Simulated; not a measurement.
## Electronic structure of WN$_{2}$ in real space

```xyz
9
Lattice="3.0061 0.0000 0.0000 -1.5030 2.6033 0.0000 0.0000 0.0000 14.2228" Properties=species:S:1:pos:R:3 pbc="T T T"
W     0.0000    0.0000    0.0000
W     1.5030    0.8678    4.7409
W     0.0000    1.7356    9.4819
N     0.0000    0.0000    3.7005
N     1.5030    0.8678    8.4415
N     0.0000    1.7356   13.1824
N     1.5030    0.8678    1.0404
N     0.0000    1.7356    5.7813
N     0.0000    0.0000   10.5223
```

Space group R-3m; PAW files of the earlier set (soft_1).

These are results of DFT PBE+D3(BJ), scalar-relativistic, plane waves, PAW, not measurements.

Core electrons are frozen (PAW), and the valence fields are smoothed inside the atomic spheres.

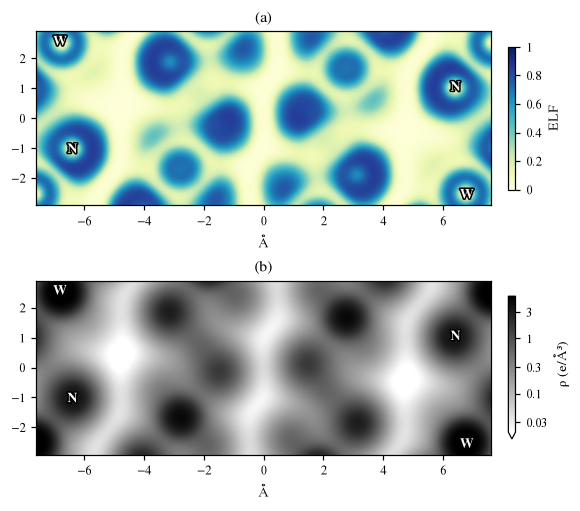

Figure 1. (a) ELF; (b) valence electron density on the (111) plane of the conventional cell.

Q: What do the fields say about this system?

A:
- Atoms in the plane: W and N.
- Atoms just off the plane (W, 0.5 Å away and N, 0.4 Å away) can leave unmarked features too.
- Between the atoms the lowest density in this plane is 0.01 e/Å³.
- The features right at W lie inside the PAW spheres, where the map follows smoothed inner orbitals and isn't to be read closely.

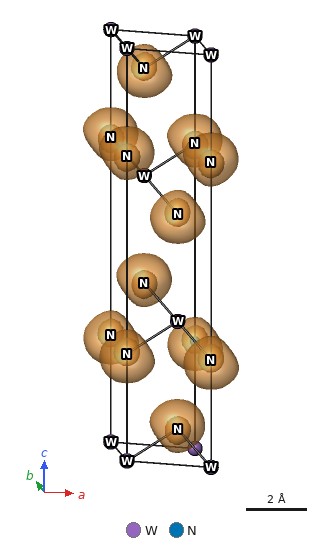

Figure 2. Isosurface of the electron localisation function at 0.7 (orange), seen slightly off an axis. Only the valence region is drawn (cores and ρ < 0.01 e/Å³ removed). Sticks mark near contacts.

Q: Identify the bonds, lone pairs and shells in this picture.

A: The surface consists of six regions wrapped around N (the valence shell of each), counted in one cell of 9 atoms. Regions shared between cells count once. Along the contacts the grid gives the following. W–N (2.02 Å): the ELF peaks at about 0.80 in the valence shell of N, 0.6 Å from its nucleus, and drops to about 0.30 between the two atoms.

A run of the PBE+D3(BJ) single point behind this (3 atoms in its input) needed 45 s of wall time on one thread of Arm Neoverse N1, with a peak memory of 0.47 GiB. Launch command: `dft run input.yaml --threads 1 --pin off --max-ram 2048MiB --backend cpu --events-out ev --progress --plain --runs-dir out`. The host was shared, so the time is rough. The program was a development build.
